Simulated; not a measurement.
# MoTe₂: density of states around the gap, and what it means for S

MoTe₂ (space group P6₃/mmc, No. 194); a = 3.518 Å and c = 13.974 Å. Bands from the unnamed code (PBEsol, 18 × 18 × 4 k-points) were interpolated to a fine mesh. The curves assume rigid bands and one relaxation time τ for all carriers. The cell is the measured one.

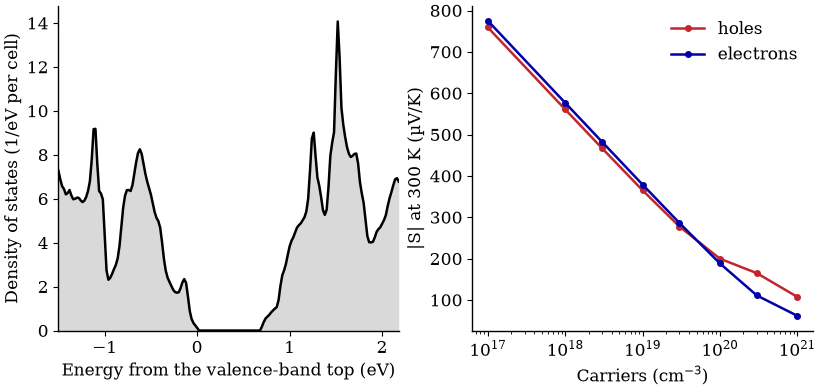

The computed gap is 0.70 eV; gaps from PBEsol are as a rule too small. Within 0.3 eV of the edges of the gap the cell has 0.45 states below and 0.46 above, both spins counted. The two edges are alike, and so is |S|: 200 µV/K for holes and 188 µV/K for electrons at 10²⁰ cm⁻³. Spin–orbit coupling is left out; it would split the bands at the edges, which can change the curves for holes most.

Measured cost of this study's runs, whether or not they are used above (unnamed code, PBEsol, Te2Mo, 6 atoms, k-mesh 9×9×2, cutoff 420 eV), all on 4 threads of Arm Neoverse V2, shared host:

| run | dense mesh | runs | wall time |
| --- | --- | --- | --- |
| SCF | – | 1 | 4.2 s |
| SCF, dense-mesh levels and bands, from a saved state | 18×18×4 | 1 | 14 s |
| SCF and states at listed k-points, from a saved state | – | 3 | 3.9 to 20 s each |
